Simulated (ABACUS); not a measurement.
# Run report: Na, band-structure run

System: Na (Im-3m, 1 atom in the cell).
Method: Kohn-Sham DFT of a periodic cell, r2SCAN, SG15 ONCV 1.2 PBE, no spin polarisation (ABACUS 3.10.1).

The structure derives from an entry of the Crystallography Open Database. It belongs to a series of runs on one base structure; here: bands on the converged density.

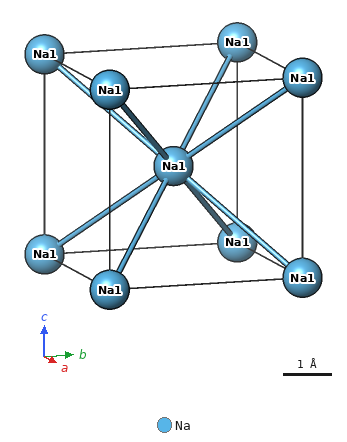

The structure (ball-and-stick view of the cell 2 times as large as that of the calculation, set on its symmetry axes, seen slightly off an axis; atoms are numbered from 1 in the order of the input).

Input
```
INPUT_PARAMETERS
suffix              Na
calculation         nscf
basis_type          lcao
pseudo_dir          ./
orbital_dir         ./
symmetry            -1
dft_functional      MGGA_X_R2SCAN+MGGA_C_R2SCAN
ecutwfc             100.0
pseudo_rcut         10
nspin               1
nbands              14
ks_solver           genelpa
smearing_method     fd
smearing_sigma      0.00367493
scf_thr             1e-07
scf_nmax            100
mixing_type         broyden
mixing_beta         0.7
mixing_tau          1
init_chg            file
out_band            1
```

File STRU
```
ATOMIC_SPECIES
Na 22.9898 Na_ONCV_PBE-1.2.upf

NUMERICAL_ORBITAL
Na_confined-atom_9au_3s2p1d.orb

LATTICE_CONSTANT
1.8897261246

LATTICE_VECTORS
-2.1410000000 2.1410000000 2.1410000000
2.1410000000 -2.1410000000 2.1410000000
2.1410000000 2.1410000000 -2.1410000000

ATOMIC_POSITIONS
Direct

Na
0.0
1
0.0000000000 0.0000000000 0.0000000000 1 1 1
```

File KPT
```
K_POINTS
8
Line
0.00000000 0.00000000 0.00000000 10 // G
0.50000000 -0.50000000 0.50000000 10 // H
0.00000000 0.00000000 0.50000000 10 // N
0.00000000 0.00000000 0.00000000 10 // G
0.25000000 0.25000000 0.25000000 10 // P
0.50000000 -0.50000000 0.50000000 1 // H
0.25000000 0.25000000 0.25000000 10 // P
0.00000000 0.00000000 0.50000000 1 // N
```

Hardware: 4 threads of Intel Xeon (Sapphire Rapids), 16 GiB of memory available, shared host.

Run as:
```bash
OMP_NUM_THREADS=1 mpirun -np 4 abacus > log
```

Log
```
ABACUS v3.10.1

               Atomic-orbital Based Ab-initio Computation at UStc

 ------------------------------------------------------------------------------------

 READING GENERAL INFORMATION
                           global_out_dir = OUT.Na/
                           global_in_card = INPUT
                               pseudo_dir = ./
                              orbital_dir = ./
                                    DSIZE = 4
                                    GSIZE = 1

 READING UNITCELL INFORMATION
                                    ntype = 1
                  lattice constant (Bohr) = 1.88973
              lattice constant (Angstrom) = 1

 READING ATOM TYPE 1
                               atom label = Na
                      L=0, number of zeta = 3
                      L=1, number of zeta = 2
                      L=2, number of zeta = 1
             number of atom for this type = 1

                        TOTAL ATOM NUMBER = 1
DIRECT COORDINATES
    atom                   x                   y                   z     mag                  vx                  vy                  vz
taud_Na1            0.0000000000        0.0000000000        0.0000000000  0.0000        0.0000000000        0.0000000000        0.0000000000

                          Volume (Bohr^3) = 264.915
                             Volume (A^3) = 39.2563

 Lattice vectors: (Cartesian coordinate: in unit of a_0)
               -2.141              +2.141              +2.141
               +2.141              -2.141              +2.141
               +2.141              +2.141              -2.141
 Reciprocal vectors: (Cartesian coordinate: in unit of 2 pi/a_0)
                   +0           +0.233536           +0.233536
            +0.233536                  +0           +0.233536
            +0.233536           +0.233536                  +0
 The esolver type has been set to : ksdft_lcao

                PAO radial cut off (Bohr) = 10

 Read in pseudopotential file is Na_ONCV_PBE-1.2.upf
                     pseudopotential type = NC
          exchange-correlation functional = PBE
                 nonlocal core correction = 0
                        valence electrons = 9
                                     lmax = 1
                           number of zeta = 0
                     number of projectors = 4
                           L of projector = 0
                           L of projector = 0
                           L of projector = 1
                           L of projector = 1
 XC functional updated to : MGGA_X_R2SCAN+MGGA_C_R2SCAN
          exchange-correlation functional = MGGA_X_R2SCAN+MGGA_C_R2SCAN
     initial pseudo atomic orbital number = 0

 SETUP THE ELECTRONS NUMBER
            electron number of element Na = 9
      total electron number of element Na = 9
            AUTOSET number of electrons:  = 9
                           occupied bands = 5
                                   NLOCAL = 14
                                   NBANDS = 14
                                   NBANDS = 14
                                   NLOCAL = 14

%%%%%%%%%%%%%%%%%%%%%%%%%%%%%%%%%%%%%%%%%%%%%%%%%%%%%%%%%%%%%%%%%%%%%%%%%%%%%%%%%%%%%%%%%%%%%%%%%%%%%%%%%%
 Warning: the number of valence electrons in pseudopotential > 1 for Na: [Ne] 3s1
 Pseudopotentials with additional electrons can yield (more) accurate outcomes, but may be less efficient.
 If you're confident that your chosen pseudopotential is appropriate, you can safely ignore this warning.
%%%%%%%%%%%%%%%%%%%%%%%%%%%%%%%%%%%%%%%%%%%%%%%%%%%%%%%%%%%%%%%%%%%%%%%%%%%%%%%%%%%%%%%%%%%%%%%%%%%%%%%%%%

 SETUP THE PLANE WAVE BASIS
 energy cutoff for charge/potential (unit:Ry) = 400
            fft grid for charge/potential = [ 45, 45, 45 ]
                        fft grid division = [ 3, 3, 3 ]
        big fft grid for charge/potential = [ 15, 15, 15 ]
                                     nbxx = 900
                                     nrxx = 24300

 SETUP PLANE WAVES FOR CHARGE/POTENTIAL
                    number of plane waves = 35793
                         number of sticks = 1477

 PARALLEL PW FOR CHARGE/POTENTIAL
     PROC   COLUMNS(POT)             PW
        1            369           8948
        2            369           8948
        3            369           8948
        4            370           8949
 --------------- sum -------------------
        4           1477          35793
                            number of |g| = 301
                                  max |g| = 36.1048
                                  min |g| = 0.109078

----------- Double Check Mixing Parameters Begin ------------
mixing_type: broyden
mixing_beta: 0.7
mixing_gg0: 1
mixing_gg0_min: 0.1
mixing_ndim: 8
----------- Double Check Mixing Parameters End ------------

 SETUP K-POINTS
                                    nspin = 1
                                   nkstot = 62
K-POINTS DIRECT COORDINATES
 KPOINTS    DIRECT_X    DIRECT_Y    DIRECT_Z  WEIGHT
       1  0.00000000  0.00000000  0.00000000  1.0000
       2  0.05000000 -0.05000000  0.05000000  1.0000
       3  0.10000000 -0.10000000  0.10000000  1.0000
       4  0.15000000 -0.15000000  0.15000000  1.0000
       5  0.20000000 -0.20000000  0.20000000  1.0000
       6  0.25000000 -0.25000000  0.25000000  1.0000
       7  0.30000000 -0.30000000  0.30000000  1.0000
       8  0.35000000 -0.35000000  0.35000000  1.0000
       9  0.40000000 -0.40000000  0.40000000  1.0000
      10  0.45000000 -0.45000000  0.45000000  1.0000
      11  0.50000000 -0.50000000  0.50000000  1.0000
      12  0.45000000 -0.45000000  0.50000000  1.0000
      13  0.40000000 -0.40000000  0.50000000  1.0000
      14  0.35000000 -0.35000000  0.50000000  1.0000
      15  0.30000000 -0.30000000  0.50000000  1.0000
      16  0.25000000 -0.25000000  0.50000000  1.0000
      17  0.20000000 -0.20000000  0.50000000  1.0000
      18  0.15000000 -0.15000000  0.50000000  1.0000
      19  0.10000000 -0.10000000  0.50000000  1.0000
      20  0.05000000 -0.05000000  0.50000000  1.0000
      21  0.00000000  0.00000000  0.50000000  1.0000
      22  0.00000000  0.00000000  0.45000000  1.0000
      23  0.00000000  0.00000000  0.40000000  1.0000
      24  0.00000000  0.00000000  0.35000000  1.0000
      25  0.00000000  0.00000000  0.30000000  1.0000
      26  0.00000000  0.00000000  0.25000000  1.0000
      27  0.00000000  0.00000000  0.20000000  1.0000
      28  0.00000000  0.00000000  0.15000000  1.0000
      29  0.00000000  0.00000000  0.10000000  1.0000
      30  0.00000000  0.00000000  0.05000000  1.0000
[... 32 further k points ...]

           k-point number in this process = 62
       minimum distributed K point number = 62

[... K-POINTS CARTESIAN COORDINATES: 62 rows ...]

[... K-POINTS DIRECT COORDINATES: 62 rows ...]

 SETUP PLANE WAVES FOR WAVE FUNCTIONS
     energy cutoff for wavefunc (unit:Ry) = 100
              fft grid for wave functions = [ 45, 45, 45 ]
                    number of plane waves = 5481
                         number of sticks = 419

 PARALLEL PW FOR WAVE FUNCTIONS
     PROC   COLUMNS(POT)             PW
        1            105           1370
        2            105           1371
        3            104           1370
        4            105           1370
 --------------- sum -------------------
        4            419           5481

 SET NONLOCAL PSEUDOPOTENTIAL PROJECTORS
 max number of nonlocal projetors among all species is 4

 -------------------------------------------
 NONSELF-CONSISTENT
 -------------------------------------------

 SETUP SEARCHING RADIUS FOR PROGRAM TO SEARCH ADJACENT ATOMS
                  longest orb rcut (Bohr) = 9
   longest nonlocal projector rcut (Bohr) = 2.34
                     search radius (Bohr) = 22.7
              searching radius is (Bohr)) = 22.7
         searching radius unit is (Bohr)) = 1.89
                         PeriodicBoundary = 1
                        Radius(unit:lat0) = 12
                                   glayer = [ 5, 5, 5 ]
                             glayer_minus = [ 4, 4, 4 ]

Find the coordinate range of the input atom(unit:lat0).
                                  min_tau = [ -25.7, -25.7, -25.7 ]
                                  max_tau = [ 25.7, 25.7, 25.7 ]
                                BoxNumber = [ 9, 9, 9 ]

 SETUP EXTENDED REAL SPACE GRID FOR GRID INTEGRATION
                          real space grid = [ 45, 45, 45 ]
                 big cell numbers in grid = [ 15, 15, 15 ]
             meshcell numbers in big cell = [ 3, 3, 3 ]
                        extended fft grid = [ 24, 24, 24 ]
                dimension of extened grid = [ 64, 64, 64 ]
                            UnitCellTotal = 125
              Atom number in sub-FFT-grid = 1
    Local orbitals number in sub-FFT-grid = 14
                                ParaV.nnr = 4361
                                 init_chg = file
 try to read charge from file
 Read in the charge density: OUT.Na//Na-CHARGE-DENSITY.restart
 try to read kinetic energy density from file
 Read in the kinetic energy density: OUT.Na//Na-TAU-DENSITY.restart

 LCAO ALGORITHM --------------- ION=   1  ELEC=   1--------------------------------
[... levels at 62 k points of this process ...]

 Density error is 0.00000000000
----------------------------------------------------------
     Energy           Rydberg                 eV
----------------------------------------------------------
 E_KohnSham     -85.3000763279       -1160.5670778938
 E_KS(sigma->0) -85.2998853130       -1160.5644790027
 E_Harris       -85.3000763279       -1160.5670778938
 E_band         -18.6434613538       -253.6573048544
 E_one_elec     -71.0305456575       -966.4201529910
 E_Hartree      34.7991439630        473.4666434192
 E_xc           -12.6391118610       -171.9639389691
 E_Ewald        -36.4291807426       -495.6444315707
 E_entropy(-TS) -0.0003820298        -0.0051977822
 E_descf        0.0000000000         0.0000000000
 E_exx          0.0000000000         0.0000000000
 E_Fermi        0.2091759671         2.8459850374
----------------------------------------------------------

 charge density convergence is achieved
 final etot is -1160.5670779 eV
 EFERMI = 2.8459850374 eV

 STATE ENERGY(eV) AND OCCUPATIONS    NSPIN == 1
 1/62 kpoint (Cartesian) = 0.0000 0.0000 0.0000 (1097 pws)
       1       -54.0621      0.0322581
       2       -24.2986      0.0322581
       3       -24.2986      0.0322581
       4       -24.2986      0.0322581
       5       -1.64406      0.0322581
       6        16.6269        0.00000
       7        16.6269        0.00000
       8        16.6269        0.00000
       9        23.3228        0.00000
      10        27.3003        0.00000
      11        27.3003        0.00000
      12        27.3003        0.00000
      13        31.6740        0.00000
      14        31.6740        0.00000

 2/62 kpoint (Cartesian) = 0.0000 0.023354 0.0000 (1111 pws)
       1       -54.0620      0.0322581
       2       -24.2995      0.0322581
       3       -24.2990      0.0322581
       4       -24.2990      0.0322581
       5       -1.55214      0.0322581
       6        16.0700        0.00000
       7        16.0700        0.00000
       8        16.1505        0.00000
       9        23.6710        0.00000
      10        27.4665        0.00000
      11        27.8144        0.00000
      12        27.8144        0.00000
      13        31.3390        0.00000
      14        31.8955        0.00000

 3/62 kpoint (Cartesian) = 0.0000 0.046707 0.0000 (1112 pws)
       1       -54.0617      0.0322581
       2       -24.3022      0.0322581
       3       -24.3004      0.0322581
       4       -24.3004      0.0322581
       5       -1.27734      0.0322581
       6        14.7184        0.00000
       7        14.7184        0.00000
       8        15.1071        0.00000
       9        24.1088        0.00000
      10        27.9563        0.00000
      11        29.0500        0.00000
      12        29.0500        0.00000
      13        30.3863        0.00000
      14        32.8002        0.00000

 4/62 kpoint (Cartesian) = 0.0000 0.070061 0.0000 (1111 pws)
       1       -54.0614      0.0322581
       2       -24.3059      0.0322581
       3       -24.3026      0.0322581
       4       -24.3026      0.0322581
       5      -0.822749      0.0322581
       6        13.0907        0.00000
       7        13.0907        0.00000
       8        13.9907        0.00000
       9        23.9553        0.00000
      10        28.7420        0.00000
      11        28.9588        0.00000
      12        30.5148        0.00000
      13        30.5148        0.00000
      14        34.5868        0.00000

 5/62 kpoint (Cartesian) = 0.0000 0.093414 0.0000 (1112 pws)
       1       -54.0610      0.0322581
       2       -24.3100      0.0322581
       3       -24.3054      0.0322581
       4       -24.3054      0.0322581
       5      -0.192893      0.0322581
       6        11.5197    1.47815e-77
       7        11.5197    1.47815e-77
       8        13.0161        0.00000
       9        23.2871        0.00000
      10        27.2542        0.00000
      11        29.7731        0.00000
      12        31.8981        0.00000
      13        31.8981        0.00000
      14        36.8554        0.00000

 6/62 kpoint (Cartesian) = 0.0000 0.11677 0.0000 (1118 pws)
       1       -54.0605      0.0322581
       2       -24.3137      0.0322581
       3       -24.3086      0.0322581
       4       -24.3086      0.0322581
       5       0.610472      0.0322581
       6        10.1624    9.09720e-66
       7        10.1624    9.09720e-66
       8        12.2408    8.06245e-84
       9        22.3411        0.00000
      10        25.4814        0.00000
      11        30.9729        0.00000
      12        33.0562        0.00000
      13        33.0562        0.00000
      14        39.0755        0.00000

[... levels at 56 further k points ...]

 --------------------------------------------
 !FINAL_ETOT_IS -1160.567077893819 eV
 --------------------------------------------

 Output bands in file: OUT.Na/BANDS_1.dat
```

Standard output
```
ABACUS v3.10.1

               Atomic-orbital Based Ab-initio Computation at UStc

 dft_functional readin is: MGGA_X_R2SCAN+MGGA_C_R2SCAN
 dft_functional in pseudopot file is: PBE
 Please make sure this is what you need

%%%%%%%%%%%%%%%%%%%%%%%%%%%%%%%%%%%%%%%%%%%%%%%%%%%%%%%%%%%%%%%%%%%%%%%%%%%%%%%%%%%%%%%%%%%%%%%%%%%%%%%%%
 Warning: the number of valence electrons in pseudopotential > 1 for Na: [Ne] 3s1
 Pseudopotentials with additional electrons can yield (more) accurate outcomes, but may be less efficient.
 If you're confident that your chosen pseudopotential is appropriate, you can safely ignore this warning.
%%%%%%%%%%%%%%%%%%%%%%%%%%%%%%%%%%%%%%%%%%%%%%%%%%%%%%%%%%%%%%%%%%%%%%%%%%%%%%%%%%%%%%%%%%%%%%%%%%%%%%%%%

 UNIFORM GRID DIM        : 45 * 45 * 45
 UNIFORM GRID DIM(BIG)   : 15 * 15 * 15
func,idMGGA_X_R2SCAN 497
func,idMGGA_C_R2SCAN 498
 ---------------------------------------------------------
 ---------------------------------------------------------
 SPIN    KPOINTS         PROCESSORS  THREADS     NBASE
 1       62              4           4           14
 ---------------------------------------------------------
 Use Systematically Improvable Atomic bases
 ---------------------------------------------------------
 ELEMENT ORBITALS        NBASE       NATOM       XC
 Na      3s2p1d-9au      14          1
 ---------------------------------------------------------
 Initial plane wave basis and FFT box
 ---------------------------------------------------------
 -------------------------------------------
 NONSELF-CONSISTENT :
 -------------------------------------------
 START CHARGE      : file
 ITER       ETOT/eV          EDIFF/eV         DRHO         DKIN     TIME/s
 GE1     -1.16056708e+03   0.00000000e+00   0.0000e+00   0.0000e+00   0.46
```

Key numbers

```json
{"quantity": "outcome", "value": "converged"}
{"quantity": "space group (tolerance 0.01 Å)", "value": "Im-3m (229)"}
{"quantity": "electrons treated", "value": "9"}
{"quantity": "Fermi energy of the self-consistent step", "value": "1.749 eV"}
{"quantity": "wall time", "value": "0.78 s (CPU time 2.9 s)"}
{"quantity": "peak memory", "value": "0.36 GiB"}
```

Remarks

Points of doubt noted for this run: home made orbitals.
